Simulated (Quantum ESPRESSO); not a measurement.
# Mo: Eliashberg function

Mo in the cubic space group Im3̄m, a = 3.131 Å. Computed with PBEsol in Quantum ESPRESSO: phonons by linear response on 4 × 4 × 4 wavevectors and couplings interpolated to a 32 × 32 × 32 mesh.

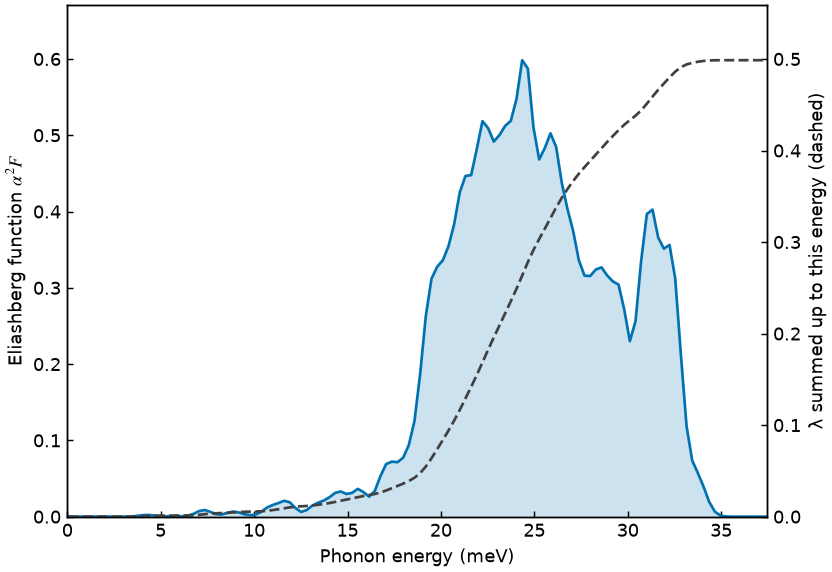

α²F counts the phonons at each energy, weighted by how strongly they scatter electrons at the Fermi level; λ is twice the integral of α²F(ω)/ω. The dashed line ends at λ = 0.50. Half of it comes from phonons under 24.1 meV. The logarithmic mean of the phonon energies, weighted by the coupling, is 23.7 meV. With μ* = 0.1 for the Coulomb repulsion the Allen–Dynes formula turns these numbers into a superconducting transition near 3 K, an estimate that depends strongly on λ and μ*. The measured transition lies at 0.92 K.

Wall times in the study that this comes from, which may hold more runs than are used here (PBEsol, Mo, 1 atom, cutoff 1088.5 eV), all on 8 MPI ranks of Arm Neoverse N1, shared host:

| program | run | k-mesh | q-mesh | fine q-mesh | dense mesh | wall time |
| --- | --- | --- | --- | --- | --- | --- |
| Quantum ESPRESSO's pw.x | SCF | 12×12×12 | – | – | – | 4.9 s |
| Quantum ESPRESSO's ph.x | phonons by linear response | 12×12×12 | 4×4×4 | – | – | 19 min |
| Quantum ESPRESSO's epw.x | Eliashberg function and coupling | 8×8×8 | 4×4×4 | 16×16×16 | 32×32×32 | 15 min |

Each time is that of one step. Some steps read the files of earlier runs, which need not all be listed here.

[This study's Quantum ESPRESSO runs used version 7.5.]
